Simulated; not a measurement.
# CsI: filled and empty states in two spectra

CsI, cubic, space group Pm3̄m (No. 221), a = 4.567 Å. Computed with PBE (a plane-wave cutoff of 420 eV and 6 × 6 × 6 k-points); the density of states was taken on 10 × 10 × 10 k-points. Each shell's density of states is weighted with its atomic cross section and broadened (Gaussian of 0.45 eV, Lorentzian of 0.2 eV growing by 0.08 eV per eV of depth). The inverse spectrum is the broadened density of empty states without matrix elements.

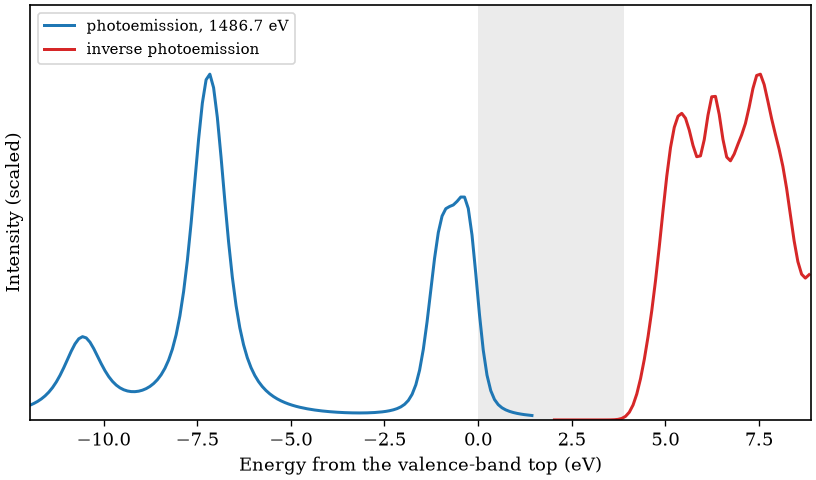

The levels leave a gap of 3.9 eV (shaded). Read at a tenth of each curve's maximum in the plot, the two spectra stand 4.0 eV apart: broadening carries the photoemission edge 0.3 eV into the gap and the inverse spectrum sets in 0.4 eV above the lowest empty state, since few states lie there. By the density of states the highest filled states are nearly all I 5p (96 %). Weighted with their cross sections, the filled states in the plot are a mix of Cs 5p (52 %), I 5p (34 %) and I 5s (14 %).

PBE as a rule gives too small a gap. Spin–orbit coupling is left out; it splits the Cs 5p level in two, over 1 eV apart.

Cost of the run (SCF and DOS, PBE, CsI, 2 atoms, k-mesh 6×6×6, cutoff 420 eV, dense mesh 10×10×10): 2.8 s of wall time on 4 threads of Arm Neoverse V1, shared host.
